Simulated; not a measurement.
# Vibrational spectrum of crystalline Na

Na (space group P6₃/mmc, No. 194); a = 3.678 Å and c = 6.214 Å. Frequencies computed with PBEsol from force constants that density-functional perturbation theory gave on 3 × 3 × 2 wavevectors (a plane-wave cutoff of 420 eV and 12 × 12 × 6 k-points), at the computed lattice constants. The density of states beside it is slightly smoothed.

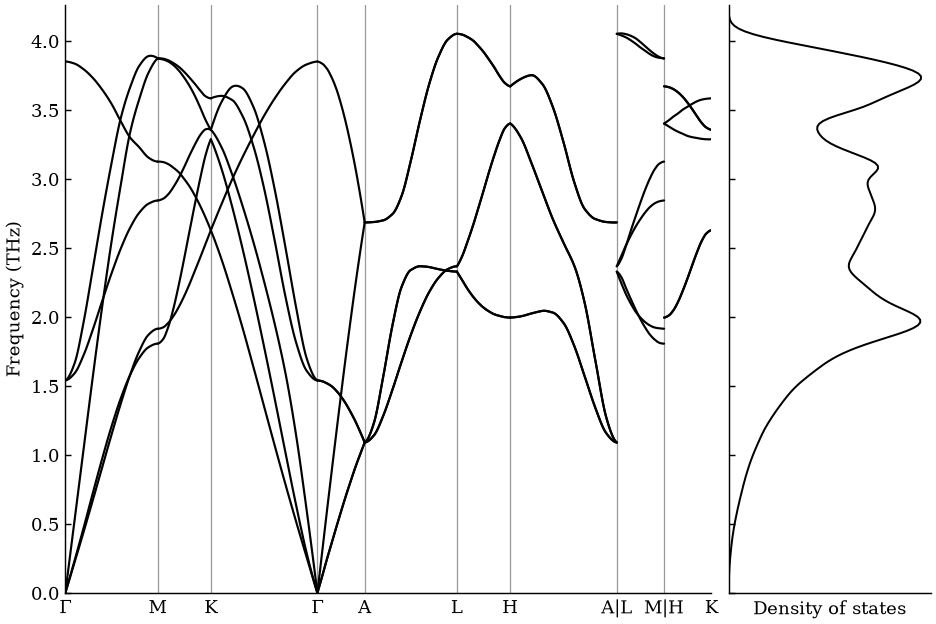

## Exercises

1. How many atoms does the primitive cell hold, judging by the number of branches?
2. Which of the acoustic branches coincide along a line from Γ?
3. What do the slopes of the acoustic branches at Γ tell?
4. What is the highest frequency on the path, in THz and in meV?

## Answers

1. Two: there are 6 branches, three for each atom.
2. Along Γ–A, for example, the two lowest branches coincide: they are the transverse acoustic pair, which reaches 1.09 THz at A.
3. Next to Γ, towards M, the slopes of the three acoustic branches are 1.4, 1.5 and 3.3 km/s; these are the speeds of sound in that direction.
4. 4.06 THz, which is 16.8 meV.

This is not the usual form of Na, which has the space group Im3̄m.

Measured cost: 2.7 min on 4 threads of Arm Neoverse V2, shared host (DFPT phonons and electron-phonon coupling, PBEsol, Na, 2 atoms, k-mesh 12×12×6, cutoff 420 eV, q-mesh 3×3×2, dense mesh 18×18×8).
